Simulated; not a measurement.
# Which band structure is which?

WS₂ and WSe₂ in single layers of one structure, both computed with PBE. They differ in one element alone, S and Se, which stand in one column of the periodic table. Each panel has its zero at its own valence-band top.

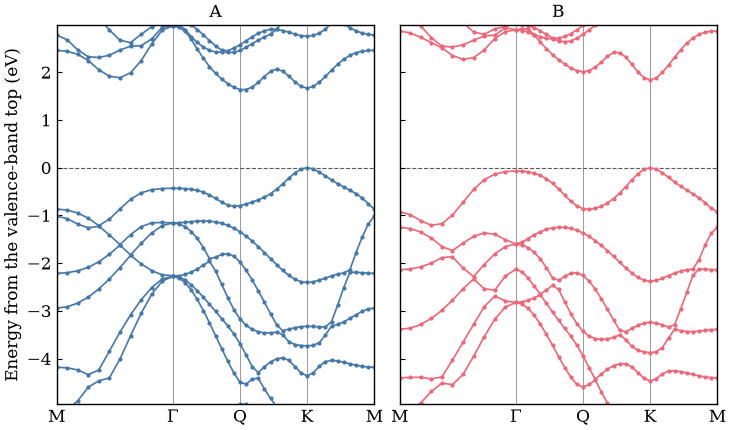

**Which panel shows which compound? The gap falls down the column in these runs.**

A is WSe₂ and B is WS₂.

| compound | a (Å) | gap on the path (eV) | kind | valence top | conduction bottom |
| --- | --- | --- | --- | --- | --- |
| WS₂ | 3.18 | 1.84 | direct | K | K |
| WSe₂ | 3.29 | 1.64 | indirect | K | Q |

WS₂ is direct and WSe₂ is indirect. Spin–orbit coupling is left out, which matters most for the heaviest of them.

Wall times of the underlying runs (PBE, 3 atoms, k-mesh 12×12×1, cutoff 420 eV), on shared hosts:

| run | formula | hardware | wall time |
| --- | --- | --- | --- |
| SCF, fields at the nuclei and bands | WS2 | 4 threads of Arm Neoverse N1 | 8.5 s |
| SCF and bands | WSe2 | 4 threads of Intel Xeon at 2.50GHz (Skylake/Cascade Lake) | 14 s |
